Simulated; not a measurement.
## Charge state 0 of Si_Mg in MgO (Fm-3m)

How does the lattice of MgO (Fm-3m) respond to Si_Mg at charge 0, and which states lie at the filling edge? The model is a cell of 54 host atoms with 1 Mg taken out and 1 Si put in.

Calculated with an electronic-structure code; plane-wave PAW DFT, r2SCAN; relaxation and single points of a defect supercell.

**1. The starting structure**

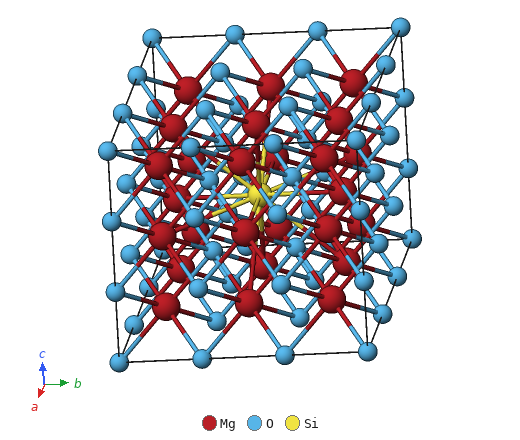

The starting structure, seen slightly off an axis (magnesium red, oxygen blue, silicon yellow). Bonds to atoms that aren't drawn are left out. Some periodic images of atoms are drawn too.

The cell holds 54 atoms: 26 Mg, 27 O and 1 Si. Cell: a = 8.925 Å, b = 8.925 Å, c = 8.925 Å, α = 60.0°, β = 60.0°, γ = 60.0°. It derives from MgO (space group Fm-3m). Nearest the centre at fractional (0.667, 0.667, 0.333): Si51 at 0.00 Å, O28 at 2.10 Å, O44 at 2.10 Å, O32 at 2.10 Å, O34 at 2.10 Å, O46 at 2.10 Å, O50 at 2.10 Å, Mg9 at 2.98 Å.

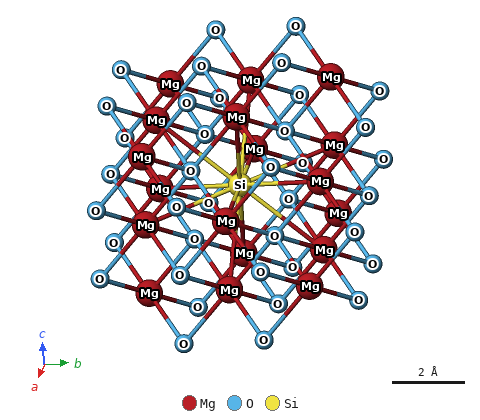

The atoms within 5 Å of the centre.

Known beforehand: the electronic dielectric constant, 3.24, and the static one, 10.37, from a response run on this crystal (DFPT, PBEsol) at that run's own cell.

The cell's shortest repeat is 8.9 Å.

**2. Relaxation, r2SCAN**

Random displacements of about 0.05 Å break the site symmetry at the start, so that the relaxation can reach a distorted minimum if there is one. Forces are taken at one point at (¼, ¼, ¼).

q0.relax/input.yaml

```yaml
crystal:
  lattice:
    - [0.0, 6.31124291, 6.31124291]
    - [6.31124291, 0.0, 6.31124291]
    - [6.31124291, 6.31124291, 0.0]
  atoms:
    - { symbol: Mg, position: [0.0, 0.0, 0.0] }
    - { symbol: O, position: [0.16666667, 0.16666667, 0.16666667] }
    - { symbol: Mg, position: [0.0, 0.0, 0.33333333] }
    - { symbol: O, position: [0.16666667, 0.16666667, 0.5] }
    - { symbol: Mg, position: [0.0, 0.0, 0.66666667] }
    - { symbol: O, position: [0.16666667, 0.16666667, 0.83333333] }
    - { symbol: Mg, position: [0.0, 0.33333333, 0.0] }
    - { symbol: O, position: [0.16666667, 0.5, 0.16666667] }
    - { symbol: Mg, position: [0.0, 0.33333333, 0.33333333] }
    - { symbol: O, position: [0.16666667, 0.5, 0.5] }
    - { symbol: Mg, position: [0.0, 0.33333333, 0.66666667] }
    - { symbol: O, position: [0.16666667, 0.5, 0.83333333] }
    - { symbol: Mg, position: [0.0, 0.66666667, 0.0] }
    - { symbol: O, position: [0.16666667, 0.83333333, 0.16666667] }
    - { symbol: Mg, position: [0.0, 0.66666667, 0.33333333] }
    - { symbol: O, position: [0.16666667, 0.83333333, 0.5] }
    - { symbol: Mg, position: [0.0, 0.66666667, 0.66666667] }
    - { symbol: O, position: [0.16666667, 0.83333333, 0.83333333] }
    - { symbol: Mg, position: [0.33333333, 0.0, 0.0] }
    - { symbol: O, position: [0.5, 0.16666667, 0.16666667] }
    - { symbol: Mg, position: [0.33333333, 0.0, 0.33333333] }
    - { symbol: O, position: [0.5, 0.16666667, 0.5] }
    - { symbol: Mg, position: [0.33333333, 0.0, 0.66666667] }
    - { symbol: O, position: [0.5, 0.16666667, 0.83333333] }
    - { symbol: Mg, position: [0.33333333, 0.33333333, 0.0] }
    - { symbol: O, position: [0.5, 0.5, 0.16666667] }
    - { symbol: Mg, position: [0.33333333, 0.33333333, 0.33333333] }
    - { symbol: O, position: [0.5, 0.5, 0.5] }
    - { symbol: Mg, position: [0.33333333, 0.33333333, 0.66666667] }
    - { symbol: O, position: [0.5, 0.5, 0.83333333] }
    - { symbol: Mg, position: [0.33333333, 0.66666667, 0.0] }
    - { symbol: O, position: [0.5, 0.83333333, 0.16666667] }
    - { symbol: Mg, position: [0.33333333, 0.66666667, 0.33333333] }
    - { symbol: O, position: [0.5, 0.83333333, 0.5] }
    - { symbol: Mg, position: [0.33333333, 0.66666667, 0.66666667] }
    - { symbol: O, position: [0.5, 0.83333333, 0.83333333] }
    - { symbol: Mg, position: [0.66666667, 0.0, 0.0] }
    - { symbol: O, position: [0.83333333, 0.16666667, 0.16666667] }
    - { symbol: Mg, position: [0.66666667, 0.0, 0.33333333] }
    - { symbol: O, position: [0.83333333, 0.16666667, 0.5] }
    - { symbol: Mg, position: [0.66666667, 0.0, 0.66666667] }
    - { symbol: O, position: [0.83333333, 0.16666667, 0.83333333] }
    - { symbol: Mg, position: [0.66666667, 0.33333333, 0.0] }
    - { symbol: O, position: [0.83333333, 0.5, 0.16666667] }
    - { symbol: Mg, position: [0.66666667, 0.33333333, 0.33333333] }
    - { symbol: O, position: [0.83333333, 0.5, 0.5] }
    - { symbol: Mg, position: [0.66666667, 0.33333333, 0.66666667] }
    - { symbol: O, position: [0.83333333, 0.5, 0.83333333] }
    - { symbol: Mg, position: [0.66666667, 0.66666667, 0.0] }
    - { symbol: O, position: [0.83333333, 0.83333333, 0.16666667] }
    - { symbol: Si, position: [0.66666667, 0.66666667, 0.33333333] }
    - { symbol: O, position: [0.83333333, 0.83333333, 0.5] }
    - { symbol: Mg, position: [0.66666667, 0.66666667, 0.66666667] }
    - { symbol: O, position: [0.83333333, 0.83333333, 0.83333333] }
  host:
    repeats: [3, 3, 3]
    atoms:
      - { symbol: Mg, position: [0.0, 0.0, 0.0] }
      - { symbol: O, position: [0.5, 0.5, 0.5] }
basis:
  ecutwfc: 500
  xc_grid: 2
hamiltonian:
  xc: r2scan
  pseudopotentials: { kind: paw, paw: { folder: soft_1 } }
kpoints:
  mp_grid: { grid: [1, 1, 1], shift: [0.25, 0.25, 0.25] }
scf:
  occupations: { method: fixed }
  max_iter: 100
output:
  forces: true
  charged_corrections:
    epsilon: 3.24
    static_epsilon: 10.37
    defect_position: [0.666667, 0.666667, 0.333333]
relax:
  f_tol: 0.02
  max_steps: 80
  random_displacement: { amplitude: 0.05, seed: 535 }
checkpoint:
  write: "../q0.relax.run"
  compress: false
  write_wavefunctions: true
  write_every: 100000
```

Run with:

```bash
> dft run input.yaml --threads 4 --pin off --max-ram 7536MiB --backend cpu --events-out ev --progress --plain --runs-dir out
```

Numbers of over 12 decimals in the logs are rounded to 6 here.

Log:

```text
[... repeated set-up lines and file paths are left out, and long positions are rounded to six places ...]
Engine: dft, aarch64-unknown-linux-gnu
Pseudopotentials: kind: paw
Pseudopotential: Mg, paw, valence charge 10, recommended cutoff 500 eV (meta_gga), soft_1/Mg.paw
Pseudopotential: O, paw, valence charge 6, recommended cutoff 500 eV (meta_gga), soft_1/O.paw
Pseudopotential: Si, paw, valence charge 4, recommended cutoff 500 eV (meta_gga), soft_1/Si.paw
Functional definition: r2SCAN
  parameter k0 = 0.174
  parameter k1 = 0.065
  parameter a1 = 4.9479
  exchange = r2scan_x(k0 = k0, k1 = k1, a1 = a1)
  correlation = r2scan_c
Crystal: 54 atoms, lattice volume = 502.776 Å³
Basis set: ecut = 500 eV, 12675 PW (Γ), exchange–correlation on 144×144×144 points (8 copies of the dense FFT grid, shifted against one another)
Bands: 267, of which v1, the nominal top of the filled ones, is band 213 counted from 1 (212 counted from 0)
Symmetry: 1 space group operations
k-points: 1
Non-local potential: Mg, projectors of the file, l = 0: 3, l = 1: 2, l = 2: 1
Non-local potential: O, projectors of the file, l = 0: 2, l = 1: 2, l = 2: 1
Non-local potential: Si, projectors of the file, l = 0: 2, l = 1: 2, l = 2: 1
PAW form: soft (Blöchl's): semilocal exchange-correlation on the pseudo side does not see the compensation charge
PAW frozen core: Mg, regenerated for the run's functional (the file was generated under x = pbe(κ = 0.804, μ = 0.219515), c = pbe(β = 0.066725))
PAW frozen core: O, regenerated for the run's functional (the file was generated under x = pbe(κ = 0.804, μ = 0.219515), c = pbe(β = 0.066725))
PAW frozen core: Si, regenerated for the run's functional (the file was generated under x = pbe(κ = 0.804, μ = 0.219515), c = pbe(β = 0.066725))
PAW one-centre angular grid: Mg, 302 points (default); XC on 224 Gauss nodes
PAW one-centre angular grid: O, 302 points (default); XC on 160 Gauss nodes
PAW one-centre angular grid: Si, 302 points (default); XC on 160 Gauss nodes
Initial density: superposition of atomic densities (chi_scale 0.1, normalization cell, long waves kept (reshape's long-wave potential 0.19 eV rms))
Initial wavefunctions: pseudopotential atomic-orbital guess
Functional: x = r2scan, c = r2scan; τ floored in thin density (d = 2e-4 eV/Å³)
SCF iter   1: F=—  HF=-66149.660604 eV  |F-HF|=—  |Δ(HF+E_count)|=         —  Δρ=8.00e-2  dr2=2.37e1  dr2_τ=1.98e0  ethr=3.10e-3  ⟨swp⟩=5.0  Hψ=766  notcnv=0  defer=52
preconditioner: auto → Resta (q_TF=auto, 2.654 Å⁻¹)  ε∞=3.1  [insulator: Δε(μ)=1.514 eV  Ē_g=17.070 eV  n_scr=168 (ndim 8)  ℏωp=24.5 eV  f_vac=0.000  ε∞_Penn≈3.1]
SCF iter   2: F=—  HF=-66155.094729 eV  |F-HF|=—  |Δ(HF+E_count)|=    5.43e0  Δρ=4.10e-2  dr2=5.14e0  dr2_τ=3.02e-1  ethr=3.10e-3  ⟨swp⟩=3.0  Hψ=477  notcnv=0  defer=49
SCF iter   3: F=—  HF=-66158.557438 eV  |F-HF|=—  |Δ(HF+E_count)|=    3.46e0  Δρ=1.45e-2  dr2=7.01e-1  dr2_τ=9.03e-2  ethr=1.21e-3  ⟨swp⟩=3.0  Hψ=475  notcnv=0  defer=50
SCF iter   4: F=—  HF=-66158.937138 eV  |F-HF|=—  |Δ(HF+E_count)|=   3.80e-1  Δρ=5.21e-3  dr2=9.60e-2  dr2_τ=1.53e-2  ethr=1.64e-4  ⟨swp⟩=3.0  Hψ=332  notcnv=0  defer=52
SCF iter   5: F=—  HF=-66158.947990 eV  |F-HF|=—  |Δ(HF+E_count)|=   1.09e-2  Δρ=1.01e-3  dr2=2.94e-3  dr2_τ=3.53e-4  ethr=2.25e-5  ⟨swp⟩=2.0  Hψ=395  notcnv=0  defer=52
SCF iter   6: F=—  HF=-66158.952309 eV  |F-HF|=—  |Δ(HF+E_count)|=   4.32e-3  Δρ=3.08e-4  dr2=2.52e-4  dr2_τ=1.81e-5  ethr=6.91e-7  ⟨swp⟩=2.0  Hψ=328  notcnv=0  defer=52
SCF iter   7: F=—  HF=-66158.952700 eV  |F-HF|=—  |Δ(HF+E_count)|=   3.91e-4  Δρ=1.20e-4  dr2=4.92e-5  dr2_τ=6.36e-6  ethr=5.91e-8  ⟨swp⟩=2.0  Hψ=326  notcnv=0  defer=52
SCF iter   8: F=-66158.952693 eV  HF=-66158.952692 eV  |F-HF|=1.33e-6  |Δ(HF+E_count)|=   7.77e-6  Δρ=2.15e-5  dr2=1.22e-6  dr2_τ=1.83e-7  ethr=2.35e-9  ⟨swp⟩=4.0  Hψ=780  notcnv=0
SCF 1 converged in 8 iterations: F = -66158.952693 eV  dr2 = 1.22e-6
  greatest PAW one-centre occupation: 1.000 electrons in one spin orbital (limit 2), on the Mg atom at site 10 (counted from 0), in its partial waves of l = 0
relax step   1: F+E_penalty+E_count = -66158.95269341 eV  Δ(F+E_penalty+E_count) = +0.000e0 eV  max|allowed force component| = 1.016e0 eV/Å  Δτ_max = 0.0000 Å  (8 SCF iters, dr2 threshold 1.00e-5 eV, accepted)
[... the SCF cycles and remarks between the steps are left out from here to the last step ...]
relax step   2: F+E_penalty+E_count = -66159.61015455 eV  Δ(F+E_penalty+E_count) = -6.575e-1 eV  max|allowed force component| = 6.037e-1 eV/Å  Δτ_max = 0.0530 Å  (6 SCF iters, dr2 threshold 6.45e-5 eV, accepted)
relax step   3: F+E_penalty+E_count = -66159.87301640 eV  Δ(F+E_penalty+E_count) = -2.629e-1 eV  max|allowed force component| = 1.835e-1 eV/Å  Δτ_max = 0.0499 Å  (6 SCF iters, dr2 threshold 2.28e-5 eV, accepted)
relax step   4: F+E_penalty+E_count = -66159.91125651 eV  Δ(F+E_penalty+E_count) = -3.824e-2 eV  max|allowed force component| = 9.738e-2 eV/Å  Δτ_max = 0.0187 Å  (6 SCF iters, dr2 threshold 3.11e-6 eV, accepted)
relax step   5: F+E_penalty+E_count = -66159.91680875 eV  Δ(F+E_penalty+E_count) = -5.552e-3 eV  max|allowed force component| = 1.037e-1 eV/Å  Δτ_max = 0.0075 Å  (5 SCF iters, dr2 threshold 8.77e-7 eV, accepted)
relax step   6: F+E_penalty+E_count = -66159.92058796 eV  Δ(F+E_penalty+E_count) = -3.779e-3 eV  max|allowed force component| = 1.909e-1 eV/Å  Δτ_max = 0.0160 Å  (5 SCF iters, dr2 threshold 3.03e-6 eV, accepted)
relax step   7: F+E_penalty+E_count = -66159.92658641 eV  Δ(F+E_penalty+E_count) = -5.998e-3 eV  max|allowed force component| = 3.303e-1 eV/Å  Δτ_max = 0.0308 Å  (4 SCF iters, dr2 threshold 3.64e-5 eV, accepted)
relax step   8: F+E_penalty+E_count = -66159.93022670 eV  Δ(F+E_penalty+E_count) = -3.640e-3 eV  max|allowed force component| = 3.666e-1 eV/Å  Δτ_max = 0.0107 Å  (4 SCF iters, dr2 threshold 1.00e-4 eV, accepted)
relax step   9: F+E_penalty+E_count = -66159.93642183 eV  Δ(F+E_penalty+E_count) = -6.195e-3 eV  max|allowed force component| = 4.304e-1 eV/Å  Δτ_max = 0.0172 Å  (4 SCF iters, dr2 threshold 1.00e-4 eV, accepted)
relax step  10: F+E_penalty+E_count = -66159.94211566 eV  Δ(F+E_penalty+E_count) = -5.694e-3 eV  max|allowed force component| = 4.693e-1 eV/Å  Δτ_max = 0.0121 Å  (4 SCF iters, dr2 threshold 1.00e-4 eV, accepted)
relax step  11: F+E_penalty+E_count = -66159.94664539 eV  Δ(F+E_penalty+E_count) = -4.530e-3 eV  max|allowed force component| = 4.911e-1 eV/Å  Δτ_max = 0.0082 Å  (4 SCF iters, dr2 threshold 1.00e-4 eV, accepted)
relax step  12: F+E_penalty+E_count = -66159.98884663 eV  Δ(F+E_penalty+E_count) = -4.220e-2 eV  max|allowed force component| = 5.240e-1 eV/Å  Δτ_max = 0.0494 Å  (5 SCF iters, dr2 threshold 1.00e-4 eV, accepted)
relax step  13: F+E_penalty+E_count = -66160.09100367 eV  Δ(F+E_penalty+E_count) = -1.022e-1 eV  max|allowed force component| = 3.792e-1 eV/Å  Δτ_max = 0.1130 Å  (6 SCF iters, dr2 threshold 1.00e-4 eV, accepted)
relax step  14: F+E_penalty+E_count = -66159.91290132 eV  Δ(F+E_penalty+E_count) = +1.781e-1 eV  max|allowed force component| = 1.821e0 eV/Å  Δτ_max = 0.1957 Å  (6 SCF iters, dr2 threshold 7.53e-5 eV, rejected (line search))
relax step  15: F+E_penalty+E_count = -66160.16582729 eV  Δ(F+E_penalty+E_count) = -7.482e-2 eV  max|allowed force component| = 1.886e-1 eV/Å  Δτ_max = 0.0979 Å  (8 SCF iters, accepted)
relax step  16: F+E_penalty+E_count = -66160.17302017 eV  Δ(F+E_penalty+E_count) = -7.193e-3 eV  max|allowed force component| = 3.793e-2 eV/Å  Δτ_max = 0.0157 Å  (4 SCF iters, dr2 threshold 8.80e-6 eV, accepted)
relax step  17: F+E_penalty+E_count = -66160.17329890 eV  Δ(F+E_penalty+E_count) = -2.787e-4 eV  max|allowed force component| = 3.231e-2 eV/Å  Δτ_max = 0.0028 Å  (5 SCF iters, accepted)
SCF iter   1: F=—  HF=-66160.172864 eV  |F-HF|=—  |Δ(HF+E_count)|=         —  Δρ=1.70e-4  dr2=1.32e-4  dr2_τ=8.04e-4  ethr=3.40e-7  ⟨swp⟩=4.0  Hψ=472  notcnv=0  defer=52
SCF iter   2: F=—  HF=-66160.172889 eV  |F-HF|=—  |Δ(HF+E_count)|=   2.54e-5  Δρ=9.22e-5  dr2=2.79e-5  dr2_τ=2.73e-6  ethr=3.09e-8  ⟨swp⟩=2.0  Hψ=393  notcnv=0  defer=49
SCF iter   3: F=—  HF=-66160.173462 eV  |F-HF|=—  |Δ(HF+E_count)|=   5.73e-4  Δρ=3.38e-5  dr2=4.87e-6  dr2_τ=7.19e-7  ethr=6.56e-9  ⟨swp⟩=2.0  Hψ=428  notcnv=0  defer=49
SCF iter   4: F=—  HF=-66160.173463 eV  |F-HF|=—  |Δ(HF+E_count)|=   6.06e-7  Δρ=7.48e-6  dr2=1.80e-7  dr2_τ=2.10e-8  ethr=1.14e-9  ⟨swp⟩=2.0  Hψ=428  notcnv=0  defer=49
SCF iter   5: F=-66160.173463 eV  HF=-66160.173463 eV  |F-HF|=1.67e-9  |Δ(HF+E_count)|=   1.25e-7  Δρ=2.24e-6  dr2=1.83e-8  dr2_τ=2.57e-9  ethr=2.35e-11  ⟨swp⟩=4.0  Hψ=805  notcnv=0
SCF 18 converged in 5 iterations: F = -66160.173463 eV  dr2 = 1.83e-8
relax step  18: F+E_penalty+E_count = -66160.17346284 eV  Δ(F+E_penalty+E_count) = -1.639e-4 eV  max|allowed force component| = 7.645e-3 eV/Å  Δτ_max = 0.0036 Å  (5 SCF iters, accepted)
NSCF: frozen V_eff on 1 k-points
the band table was solved once a step of the walk had ended and its energy, with any forces and stress, was formed, with the checks that follow a solve (1110 applications of the Hamiltonian). They found nothing against the state; [...]
iter 1 solved again at ethr=4.30e-12 eV; its pass at ethr=3.10e-3 eV (dr2=1.83e-8 eV) is discarded
SCF iter   1: F=—  HF=-66160.173463 eV  |F-HF|=—  |Δ(HF+E_count)|=         —  Δρ=2.24e-6  dr2=1.82e-8  dr2_τ=2.57e-9  ethr=4.30e-12  ⟨swp⟩=1.0  Hψ=745  notcnv=0
SCF iter   2: F=-66160.173463 eV  HF=-66160.173463 eV  |F-HF|=2.40e-9  |Δ(HF+E_count)|=   3.33e-9  Δρ=1.16e-6  dr2=5.37e-9  dr2_τ=4.26e-10  ethr=4.28e-12  ⟨swp⟩=3.0  Hψ=593  notcnv=0
SCF 19 converged in 2 iterations: F = -66160.173463 eV  dr2 = 5.37e-9
NSCF: frozen V_eff on 1 k-points
the band table was solved once a step of the walk had ended and its energy, with any forces and stress, was formed, with the checks that follow a solve (786 applications of the Hamiltonian). They found nothing against the state; [...]
SCF converged after 2 iterations
Free energy (F): -66160.173463 eV
Harris-Foulkes:  -66160.173463 eV  (|F-HF|=2.40e-9)
Internal energy: -66160.173463 eV  (E = F + TS)
E sigma→0 (E₀):  -66160.173463 eV
Fermi energy:    11.467145 eV
--- Per-component energies (eV) ---
  E_band       = -8095.199924
  E_kinetic    = 6583.339320
  E_local      = -44971.993951  (includes V_loc(G=0)·N_el)
  E_nonlocal   = 6489.306154
  E_hartree    = 15070.959261
  E_xc         = -2694.600364
  E_vxc        = -3857.028505  (∫ρ·V_xc dr)
  E_paw        = -12881.946795  (= ΣΔE_a)
  E_vpaw       = -2726.079280  (= ΣTr[D̂ρ^β])
  E_aug_tail   = 0.007208  (compensation charges beyond the density's cutoff)
  E_vtau       = 245.330749  (kinetic-family band-sum trace: ∫τ·v_τ [+ j·A + Jᵃ·Aᵃ] dr)
  E_ewald      = -33753.624043
  E_core_change = -1.620253  (= ΣΔE_core)
  E_smearing   = -0.000000  (= −TS)
  E_closure    = -0.000000  (closes the sum)
  Σ components = -66160.173463   (vs F -66160.173463, Δ=0.00e0)
--- Forces (eV/Å), atoms counted from 1 ---
  atom   1  Mg     0.00062863    -0.00107319    -0.00252799
  atom   2  O     -0.00115851     0.00129540     0.00014916
  [... 25 atoms left out ...]
  atom  28  O     -0.00003426    -0.00053099     0.00191966
  [... 3 atoms left out ...]
  atom  32  O     -0.00267488     0.00057202    -0.00278980
  [... 1 atom left out ...]
  atom  34  O     -0.00028677     0.00098683    -0.00231032
  atom  35  Mg    -0.00057832     0.00113362     0.00132738
  [... 8 atoms left out ...]
  atom  44  O      0.00440590     0.00000706    -0.00044192
  [... 1 atom left out ...]
  atom  46  O     -0.00072326    -0.00773726    -0.00093995
  atom  47  Mg     0.00082868    -0.00019018     0.00224839
  [... 2 atoms left out ...]
  atom  50  O     -0.00189114     0.00125187    -0.00072106
  atom  51  Si     0.00367016     0.00406596     0.00613879
  [... 1 atom left out ...]
  atom  53  Mg    -0.00368578    -0.00141221    -0.00024834
  [... 1 atom left out ...]
  max |Σ_I F_I| component: 5.68e-3 eV/Å
--- Band table (eV) ---
  k-point 0: bands = ["-67.4132", "-67.4091", "-67.4079", "-67.2678", [... 259 left out ...] "21.2267", "21.2401", "21.3318", "21.4080"]
--- Relaxed structure (18 steps of the walk, 17 accepted, 0 SCFs on fresh bases) ---
  F+E_penalty+E_count = -66160.17346284 eV   max|allowed force component| = 7.645e-3 eV/Å
  atoms:
    - { symbol: Mg, position: [0.000591, -0.000717, 0.000145] }
    - { symbol: O, position: [0.168881, 0.163718, 0.165913] }
    [... 25 atoms left out ...]
    - { symbol: O, position: [0.478766, 0.485537, 0.518211] }
    [... 3 atoms left out ...]
    - { symbol: O, position: [0.505387, 0.839911, 0.172659] }
    [... 1 atom left out ...]
    - { symbol: O, position: [0.504802, 0.839326, 0.482931] }
    - { symbol: Mg, position: [0.331406, 0.660332, 0.666977] }
    [... 8 atoms left out ...]
    - { symbol: O, position: [0.850963, 0.485526, 0.146012] }
    [... 1 atom left out ...]
    - { symbol: O, position: [0.850742, 0.485104, 0.518000] }
    - { symbol: Mg, position: [0.665915, 0.344067, 0.657068] }
    [... 2 atoms left out ...]
    - { symbol: O, position: [0.815668, 0.839323, 0.172066] }
    - { symbol: Si, position: [0.651886, 0.709301, 0.319173] }
    [... 1 atom left out ...]
    - { symbol: Mg, position: [0.674129, 0.660165, 0.666892] }
    [... 1 atom left out ...]
```

Run time: 2.9 min. Hardware: 4 threads of Arm Neoverse V1, shared host; peak memory 1.5 GiB; 11 min of CPU time.

Relaxation path:

```tsv
step	energy less that of the first step (eV)	largest force component (eV/Å)
1	0.0000	1.0157
2	-0.6575	0.6037
3	-0.9203	0.1835
4	-0.9586	0.0974
5	-0.9641	0.1037
6	-0.9679	0.1909
7	-0.9739	0.3303
8	-0.9775	0.3666
9	-0.9837	0.4304
10	-0.9894	0.4693
11	-0.9940	0.4911
12	-1.0362	0.5240
13	-1.1383	0.3792
14	-0.9602	1.8215
15	-1.2131	0.1886
16	-1.2203	0.0379
17	-1.2206	0.0323
18	-1.2208	0.0076
```

Relaxation step 14 was tried and not accepted.

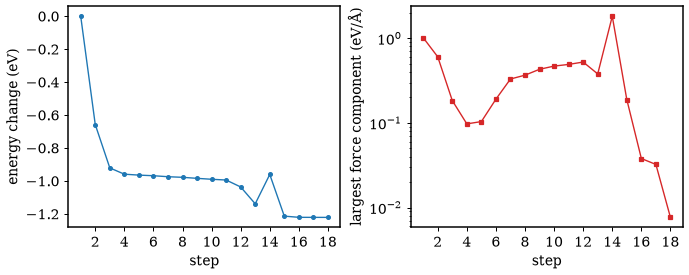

Energy and largest force along the relaxation.

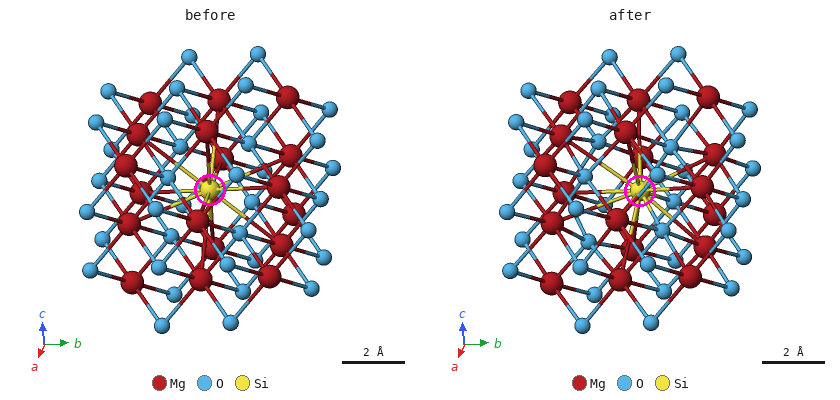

Before and after: the atoms that start within 5 Å of the centre. Si51, which moves most, is ringed if it is among them.

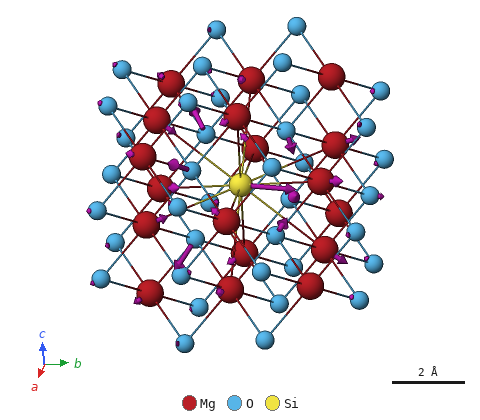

Displacements in the relaxation from the typed sites near the centre, exaggerated, the mean shift taken out; the longest in the cell stands for 0.31 Å.

The atoms that moved most (Å, from the sites as typed, ahead of the random displacement, the mean shift of all atoms taken out):

```tsv
atom	dx	dy	dz	length
Si51	0.176	-0.180	0.176	0.307
O46	0.016	0.227	0.016	0.228
O44	-0.226	-0.016	0.020	0.227
O28	0.020	-0.016	-0.225	0.227
O32	0.075	0.075	0.075	0.130
O34	-0.074	-0.074	0.068	0.125
O50	0.068	-0.074	-0.074	0.125
Mg37	0.013	-0.074	0.075	0.106
```

The largest force component ends at 0.0076 eV/Å, within the tolerance of 0.02 eV/Å. The energy fell by 1.22 eV, counted from the randomly displaced start.

Neighbours of Si51 at the end:

```tsv
atom	distance (Å)
O32	1.855
O34	1.860
O50	1.860
O28	2.515
O44	2.515
O46	2.520
Mg21	2.834
Mg37	2.834
Mg39	2.837
```

(Continued in part 2 of 2.)

[Logs are printed without paths, hosts, clocks, repeated set-up lines and the standing remarks that a program may print on its own settings, such as how far it seeks lower states.]

[Hosts, paths, dates, database ids (printed as entryN), source tags and the programs' standing remarks are cut or masked in the printed files.]

[A defect's name tells the site on which it was built; relaxed atoms can leave that site.]

[For some hosts the program warned that the k-mesh of the response run may be too coarse for force constants and the static dielectric constant; such warnings are not shown here.]
